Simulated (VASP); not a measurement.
# What a core hole does to the K edge of Si

Si in the hexagonal space group P6₃/mmc, a = 2.666 Å and c = 4.506 Å. The absorbing Si atom has 12 Si at 2.67 to 2.73 Å as nearest neighbours. VASP computed the K edge with r²SCAN in a repeated cell of 64 atoms, once without a core hole and once with a full core hole. Lines are broadened by 1 eV, and all curves have the same mean over the range drawn.

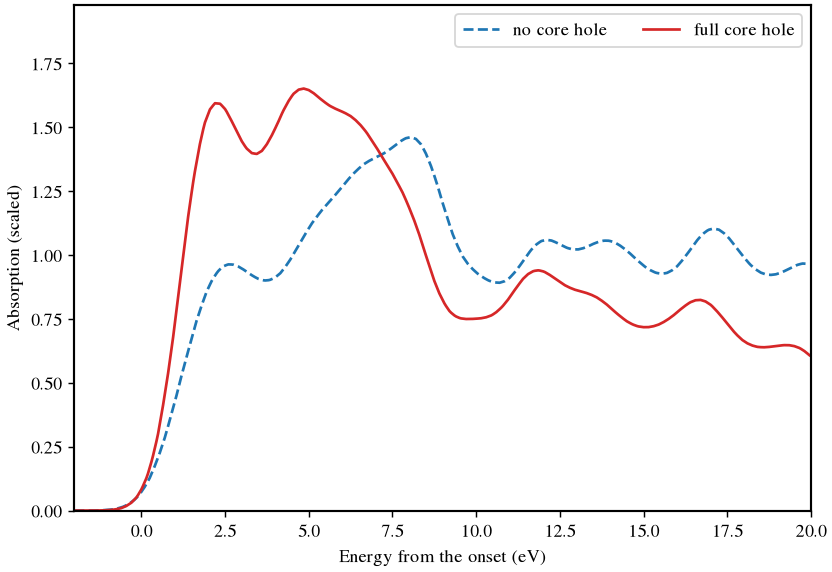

With the hole the first 5 eV of the scaled curve hold 64 % more weight than without it. Counted from the onset, maxima lie at 2.6, 8.0, 12.1 and 17.1 eV without the hole and at 2.2, 4.8, 11.9 and 16.7 eV with it. The absolute energies of the program's axis mean little, so each curve starts at its own onset, where it first reaches 5 % of its greatest height. This is not the usual form of Si, which has the space group Fd3̄m.

Wall times of the underlying runs (VASP, r2SCAN, Si, 64 atoms, k-mesh 2×2×2, cutoff 400 eV), all on 8 MPI ranks of Intel Xeon 6975P-C (Granite Rapids), shared host:

| run | wall time |
| --- | --- |
| SCF and core-level spectrum, with a core hole | 9.8 min |
| SCF and core-level spectrum | 8.3 min |
